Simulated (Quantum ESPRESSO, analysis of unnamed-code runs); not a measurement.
## BP (F-43m):H_P (+1), modes by finite differences (Quantum ESPRESSO)

Aim: the highest vibrational modes at H_P in BP (F-43m), charge +1, from forces under small displacements. Model: a cell of 54 host atoms with 1 P taken out and 1 H put in.

Method: Quantum ESPRESSO plane-wave DFT, PBE, JTH 2.0 PBE potentials; relaxation and finite-displacement force constants of a defect supercell, in Quantum ESPRESSO 7.5.

## (1) The starting structure

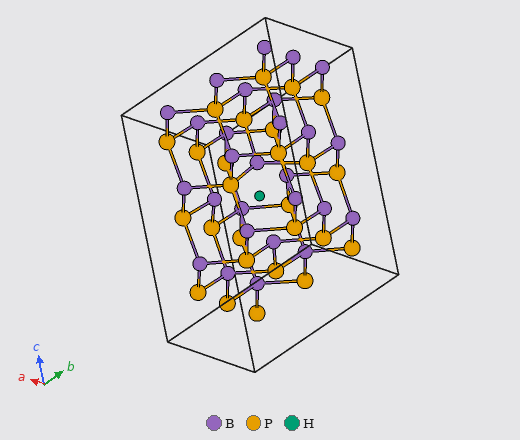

The starting structure, seen slightly off an axis (boron purple, phosphorus orange, hydrogen teal).

The cell holds 54 atoms: 27 B, 26 P and 1 H. Cell: a = 9.646 Å, b = 9.646 Å, c = 9.646 Å, α = 60.0°, β = 60.0°, γ = 60.0°. It derives from BP. Nearest the centre at fractional (0.250, 0.583, 0.583): H10 at 0.04 Å, B17 at 1.82 Å, B29 at 1.93 Å, B33 at 1.94 Å, B35 at 2.04 Å, P16 at 3.20 Å, P26 at 3.20 Å, P6 at 3.21 Å. The cell carries charge +1.

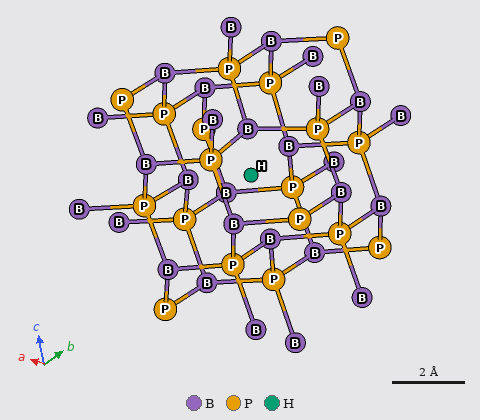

The atoms within 5 Å of the centre.

The host's cell was relaxed beforehand at this level; the supercell's shortest repeat is 9.6 Å, and it is sampled at the zone centre.

## (2) Relaxation

Harmonic modes want a structure without forces; the start is slightly displaced and has no symmetry.

Input file pw.in:

```
&CONTROL
  calculation = 'relax'
  prefix = 'pwscf'
  outdir = './tmp'
  pseudo_dir = './pseudo'
  tprnfor = .true.
  disk_io = 'low'
  nstep = 90
  forc_conv_thr = 0.00047
  etot_conv_thr = 0.0001
/
&SYSTEM
  ibrav = 0
  nat = 54
  ntyp = 3
  ecutwfc = 40
  ecutrho = 240
  nbnd = 114
  occupations = 'smearing'
  smearing = 'fd'
  degauss = 0.00073499
  nspin = 2
  starting_magnetization(1) = 0.1667
  starting_magnetization(2) = 0.1
  starting_magnetization(3) = 0.5
  tot_magnetization = 1
  tot_charge = 1
  nosym = .true.
/
&ELECTRONS
  conv_thr = 5d-08
  electron_maxstep = 100
  mixing_beta = 0.3
/
&IONS
  ion_dynamics = 'bfgs'
/
ATOMIC_SPECIES
B     10.8100 B.GGA_PBE-JTH.UPF
P     30.9738 P.GGA_PBE-JTH.UPF
H      1.0080 H.GGA_PBE-JTH.UPF
CELL_PARAMETERS angstrom
   0.0000000000    6.8207983524    6.8207983524
   6.8207983524    0.0000000000    6.8207983524
   6.8207983524    6.8207983524    0.0000000000
ATOMIC_POSITIONS crystal
B      0.0000257054   -0.0006285773    0.0006312826
P      0.2493889364    0.2484302780    0.2496111715
B      0.0008663192   -0.0019487581    0.3354143566
P      0.2516133052    0.2491715450    0.5827972672
B     -0.0011711981    0.0011068687    0.6657916203
P      0.2472542069    0.2517394247    0.9164563222
B     -0.0013525360    0.3306356066   -0.0014833587
P      0.2491631211    0.5847667649    0.2480495663
B     -0.0031452789    0.3309438649    0.3360675219
H      0.2533179818    0.5812612722    0.5794820457
B      0.0000812186    0.3311001986    0.6655347941
P      0.2511679731    0.5803894655    0.9178317752
B      0.0003665016    0.6650167366    0.0015784097
P      0.2503144220    0.9164925108    0.2499285059
B      0.0029248990    0.6667300325    0.3305758786
P      0.2527774037    0.9141517411    0.5824458463
B      0.0187156243    0.6563326827    0.6699471832
P      0.2520347633    0.9159001337    0.9147957762
B      0.3342186862   -0.0010316348    0.0006164734
P      0.5834384670    0.2484089796    0.2530584020
B      0.3327404653    0.0008727511    0.3329073157
P      0.5837860263    0.2491158415    0.5816066658
B      0.3321490112   -0.0017263220    0.6703695107
P      0.5827276044    0.2462240869    0.9186950372
B      0.3351178362    0.3343132025   -0.0019984520
P      0.5818102053    0.5840459054    0.2508035346
B      0.3348130353    0.3309123377    0.3352041102
P      0.5839221563    0.5824789173    0.5835199088
B      0.3282296178    0.3383103613    0.6595203447
P      0.5858214557    0.5822814545    0.9167430412
B      0.3337211051    0.6655314687    0.0010821024
P      0.5828119755    0.9184709733    0.2505094834
B      0.3330549706    0.6483819078    0.3374237137
P      0.5842469996    0.9137739191    0.5817500749
B      0.3402000917    0.6506544629    0.6844827589
P      0.5847873722    0.9162968409    0.9156643431
B      0.6674066153    0.0008048771   -0.0011928215
P      0.9148713144    0.2516212202    0.2495221378
B      0.6657540913    0.0014840021    0.3319269325
P      0.9188908591    0.2481996859    0.5832468673
B      0.6657881647    0.0006176605    0.6662454051
P      0.9180182445    0.2494463635    0.9128269473
B      0.6680181350    0.3281419263    0.0005103559
P      0.9157614452    0.5859516778    0.2490458416
B      0.6662063422    0.3365407309    0.3304139180
P      0.9147078472    0.5846897682    0.5851474375
B      0.6669781787    0.3354377851    0.6642106425
P      0.9163350396    0.5819203779    0.9168857181
B      0.6673323702    0.6687654547   -0.0034756205
P      0.9179128556    0.9154497806    0.2508780234
B      0.6664549838    0.6656463140    0.3328265843
P      0.9159154925    0.9167582662    0.5832592371
B      0.6691140924    0.6678567716    0.6624448608
P      0.9166165982    0.9174585684    0.9143986184
K_POINTS gamma
```

On the command line:

```sh
$ OMP_NUM_THREADS=1 mpirun -n 4 pw.x -in pw.in > pw.out
```

Output:

```text
[shortened: banners, details of potentials and solvers, and blank lines are left out]
     file B.GGA_PBE-JTH.UPF: wavefunction(s)  2S 0S 2P 0P renormalized
     file P.GGA_PBE-JTH.UPF: wavefunction(s)  0S 0P renormalized
     file H.GGA_PBE-JTH.UPF: wavefunction(s)  1S 0S 0P renormalized
     gamma-point specific algorithms are used
     bravais-lattice index     =            0
     lattice parameter (alat)  =      18.2284  a.u.
     unit-cell volume          =    4282.8437 (a.u.)^3
     number of atoms/cell      =           54
     number of atomic types    =            3
     number of electrons       =       211.00 (up: 106.00, down: 105.00)
     number of Kohn-Sham states=          114
     kinetic-energy cutoff     =      40.0000  Ry
     charge density cutoff     =     240.0000  Ry
     scf convergence threshold =      5.0E-08
     mixing beta               =       0.3000
     number of iterations used =            8  plain     mixing
     energy convergence thresh.=      1.0E-04
     force convergence thresh. =      4.7E-04
     Exchange-correlation= SLA PW PBX PBC
                           (   1   4   3   4   0   0   0)
     nstep                     =           90
     crystal axes: (cart. coord. in units of alat)
               a(1) = (   0.000000   0.707107   0.707107 )
               a(2) = (   0.707107   0.000000   0.707107 )
               a(3) = (   0.707107   0.707107   0.000000 )
     PseudoPot. # 1 for B  read from file:
     B.GGA_PBE-JTH.UPF
     Pseudo is Projector augmented-wave + core cor, Zval =  3.0
     Shape of augmentation charge: SINC**2
     PseudoPot. # 2 for P  read from file:
     P.GGA_PBE-JTH.UPF
     Pseudo is Projector augmented-wave + core cor, Zval =  5.0
     Shape of augmentation charge: SINC**2
     PseudoPot. # 3 for H  read from file:
     H.GGA_PBE-JTH.UPF
     Pseudo is Projector augmented-wave + core cor, Zval =  1.0
     Shape of augmentation charge: SINC**2
     atomic species   valence    mass     pseudopotential
     B                 3.00    10.81000     B ( 1.00)
     P                 5.00    30.97380     P ( 1.00)
     H                 1.00     1.00800     H ( 1.00)
     Starting magnetic structure
     atomic species   magnetization
     B               0.167
     P               0.100
     H               0.500
     No symmetry found
     site n.     atom                  positions (alat units)
         1        B      tau(   1) = (   0.0000019   0.0004646  -0.0004263  )
         2        P      tau(   2) = (   0.3521685   0.3528464   0.3520113  )
         3        B      tau(   3) = (   0.2357958   0.2377863  -0.0007654  )
         4        P      tau(   4) = (   0.5882908   0.5900174   0.3541084  )
[...]
number of k points=     1  Fermi-Dirac smearing, width (Ry)=  0.0007
                       cart. coord. in units 2pi/alat
        k(    1) = (   0.0000000   0.0000000   0.0000000), wk =   1.0000000
     Dense  grid:   134182 G-vectors     FFT dimensions: (  90,  90,  90)
     Smooth grid:    73200 G-vectors     FFT dimensions: (  75,  75,  75)
     Check: negative core charge=   -0.000003
     Generating pointlists ...
     new r_m :   0.0787 (alat units)  1.4346 (a.u.) for type    1
     new r_m :   0.0787 (alat units)  1.4346 (a.u.) for type    2
     new r_m :   0.0791 (alat units)  1.4427 (a.u.) for type    3
     starting charge     211.9882, renormalised to     211.0000
     Checking if some PAW data can be deallocated...
     Self-consistent Calculation
     iteration #  1     ecut=    40.00 Ry     beta= 0.30
     total energy              =   -1755.79348863 Ry
     estimated scf accuracy    <       4.46330031 Ry
     total magnetization       =     1.00 Bohr mag/cell
     absolute magnetization    =     2.06 Bohr mag/cell
     iteration #  2     ecut=    40.00 Ry     beta= 0.30
     total energy              =   -1755.28056459 Ry
     estimated scf accuracy    <       1.45330598 Ry
     total magnetization       =     1.00 Bohr mag/cell
[...]
[... 253 further cycles ...]
[...]
iteration #  6     ecut=    40.00 Ry     beta= 0.30
     total energy              =   -1755.50015949 Ry
     estimated scf accuracy    <          6.4E-10 Ry
     total magnetization       =     1.00 Bohr mag/cell
     absolute magnetization    =     1.20 Bohr mag/cell
     iteration #  7     ecut=    40.00 Ry     beta= 0.30
     Magnetic moment per site  (integrated on atomic sphere of radius R)
     atom   1 (R=0.052)  charge=  0.4679  magn=  0.0008
     atom   2 (R=0.079)  charge=  1.5324  magn=  0.0010
     atom   3 (R=0.052)  charge=  0.4679  magn=  0.0018
     atom   4 (R=0.079)  charge=  1.5373  magn= -0.0002
[...]
End of self-consistent calculation
 ------ SPIN UP ------------
          k = 0.0000 0.0000 0.0000 (  9099 PWs)   bands (ev):
    -6.4689  -4.6840  -4.6837  -4.6694  -4.6176  -4.5983  -4.5981  -4.5696
    -4.3196  -3.9733  -3.9731  -3.9524  -3.9521  -3.9243  -3.3052  -2.2533
    -2.2119  -2.2117  -2.1462  -2.1458  -2.1356  -2.1204  -2.1193  -2.0958
    -2.0688  -2.0681   0.4669   1.0299   1.0301   1.0383   1.0387   1.0509
[...]
------ SPIN DOWN ----------
          k = 0.0000 0.0000 0.0000 (  9099 PWs)   bands (ev):
    -6.4519  -4.6568  -4.6565  -4.6541  -4.6069  -4.5860  -4.5859  -4.5542
    -4.3046  -3.9547  -3.9544  -3.9360  -3.9358  -3.9064  -3.2822  -2.2409
    -2.1951  -2.1948  -2.1324  -2.1321  -2.1215  -2.1066  -2.1057  -2.0842
    -2.0555  -2.0547   0.5364   1.0476   1.0481   1.0567   1.0572   1.0597
[...]
the spin up/dw Fermi energies are     9.9010    9.0775 ev
!    total energy              =   -1755.50015949 Ry
     total all-electron energy =     -1755.500159 Ry
     estimated scf accuracy    <          8.4E-11 Ry
     smearing contrib. (-TS)   =      -0.00000000 Ry
     internal energy E=F+TS    =   -1755.50015949 Ry
     The total energy is F=E-TS. E is the sum of the following terms:
     one-electron contribution =     171.48600268 Ry
     hartree contribution      =      41.21859674 Ry
     xc contribution           =    -174.93601464 Ry
     ewald contribution        =    -540.43905278 Ry
     one-center paw contrib.   =   -1252.82969149 Ry
     total magnetization       =     1.00 Bohr mag/cell
     absolute magnetization    =     1.20 Bohr mag/cell
     convergence has been achieved in   7 iterations
     Forces acting on atoms (cartesian axes, Ry/au):
     atom    1 type  1   force =    -0.00010303   -0.00009756   -0.00010978
     atom    2 type  2   force =     0.00017417   -0.00001159    0.00009101
     atom    3 type  1   force =    -0.00008763   -0.00004305   -0.00006592
     atom    4 type  2   force =    -0.00008620    0.00016805   -0.00016240
[...]
Total force =     0.001441     Total SCF correction =     0.000008
     Energy error            =      4.2E-06 Ry
     Gradient error          =      4.7E-04 Ry/Bohr
     number of scf cycles    =  26
     number of bfgs steps    =  25
     energy             old  =   -1755.5001552358 Ry
     energy             new  =   -1755.5001594852 Ry
     CASE: energy            _new < energy            _old
     new trust radius        =       0.0027625491 bohr
     new conv_thr            =       0.0000000005 Ry
ATOMIC_POSITIONS (crystal)
B               -0.0003690697       -0.0014187641        0.0015360393
P                0.2499874776        0.2481451528        0.2518396798
B                0.0004302090       -0.0016850119        0.3338234594
P                0.2488197609        0.2505466499        0.5833173809
[...]
Check: negative core charge=   -0.000003
     Generating pointlists ...
     Self-consistent Calculation
     iteration #  1     ecut=    40.00 Ry     beta= 0.30
     total energy              =   -1755.50016274 Ry
     estimated scf accuracy    <       0.00000154 Ry
     total magnetization       =     1.00 Bohr mag/cell
     absolute magnetization    =     1.20 Bohr mag/cell
     iteration #  2     ecut=    40.00 Ry     beta= 0.30
     total energy              =   -1755.50016272 Ry
     estimated scf accuracy    <       0.00000047 Ry
     total magnetization       =     1.00 Bohr mag/cell
[...]
iteration #  5     ecut=    40.00 Ry     beta= 0.30
     total energy              =   -1755.50016277 Ry
     estimated scf accuracy    <          3.9E-09 Ry
     total magnetization       =     1.00 Bohr mag/cell
     absolute magnetization    =     1.20 Bohr mag/cell
     iteration #  6     ecut=    40.00 Ry     beta= 0.30
     Magnetic moment per site  (integrated on atomic sphere of radius R)
     atom   1 (R=0.052)  charge=  0.4679  magn=  0.0008
     atom   2 (R=0.079)  charge=  1.5324  magn=  0.0010
     atom   3 (R=0.052)  charge=  0.4679  magn=  0.0018
     atom   4 (R=0.079)  charge=  1.5373  magn= -0.0002
[...]
End of self-consistent calculation
 ------ SPIN UP ------------
          k = 0.0000 0.0000 0.0000 (  9099 PWs)   bands (ev):
    -6.4690  -4.6841  -4.6838  -4.6695  -4.6178  -4.5984  -4.5980  -4.5697
    -4.3197  -3.9734  -3.9730  -3.9526  -3.9521  -3.9245  -3.3052  -2.2533
    -2.2120  -2.2118  -2.1463  -2.1458  -2.1359  -2.1205  -2.1195  -2.0959
    -2.0690  -2.0681   0.4671   1.0296   1.0298   1.0381   1.0386   1.0508
[...]
------ SPIN DOWN ----------
          k = 0.0000 0.0000 0.0000 (  9099 PWs)   bands (ev):
    -6.4520  -4.6569  -4.6566  -4.6543  -4.6070  -4.5862  -4.5857  -4.5543
    -4.3048  -3.9547  -3.9544  -3.9362  -3.9357  -3.9066  -3.2822  -2.2409
    -2.1951  -2.1950  -2.1325  -2.1321  -2.1217  -2.1068  -2.1059  -2.0843
    -2.0557  -2.0548   0.5367   1.0475   1.0479   1.0565   1.0570   1.0596
[...]
the spin up/dw Fermi energies are     9.9014    9.0778 ev
!    total energy              =   -1755.50016277 Ry
     total all-electron energy =     -1755.500163 Ry
     estimated scf accuracy    <          4.6E-10 Ry
     smearing contrib. (-TS)   =      -0.00000000 Ry
     internal energy E=F+TS    =   -1755.50016277 Ry
     The total energy is F=E-TS. E is the sum of the following terms:
     one-electron contribution =     171.47527245 Ry
     hartree contribution      =      41.22374550 Ry
     xc contribution           =    -174.93644395 Ry
     ewald contribution        =    -540.43299146 Ry
     one-center paw contrib.   =   -1252.82974531 Ry
     total magnetization       =     1.00 Bohr mag/cell
     absolute magnetization    =     1.20 Bohr mag/cell
     convergence has been achieved in   6 iterations
     Forces acting on atoms (cartesian axes, Ry/au):
     atom    1 type  1   force =    -0.00009389   -0.00014703   -0.00003719
     atom    2 type  2   force =     0.00014440    0.00005195   -0.00003754
     atom    3 type  1   force =    -0.00010065    0.00001547   -0.00007563
     atom    4 type  2   force =    -0.00011297    0.00017436   -0.00017310
[...]
Total force =     0.001239     Total SCF correction =     0.000021
     Energy error            =      3.3E-06 Ry
     Gradient error          =      3.4E-04 Ry/Bohr
     bfgs converged in  27 scf cycles and  26 bfgs steps
     (criteria: energy <  1.0E-04 Ry, force <  4.7E-04 Ry/Bohr)
     End of BFGS Geometry Optimization
     Final energy             =   -1755.5001627722 Ry
Begin final coordinates
ATOMIC_POSITIONS (crystal)
B               -0.0003690697       -0.0014187641        0.0015360393
P                0.2499874776        0.2481451528        0.2518396798
B                0.0004302090       -0.0016850119        0.3338234594
P                0.2488197609        0.2505466499        0.5833173809
[...]
End final coordinates
   JOB DONE.
```

Run time: 12 min. Hardware: 4 MPI ranks of Arm Neoverse V2, shared host; peak memory 0.68 GiB; 46 min of CPU time.

(Continued in part 2 of 2.)

[Logs are printed without paths, hosts, clocks, repeated set-up lines and the standing remarks that a program may print on its own settings, such as how far it seeks lower states.]

[Hosts, paths, dates, database ids (printed as entryN), source tags and the programs' standing remarks are cut or masked in the printed files.]
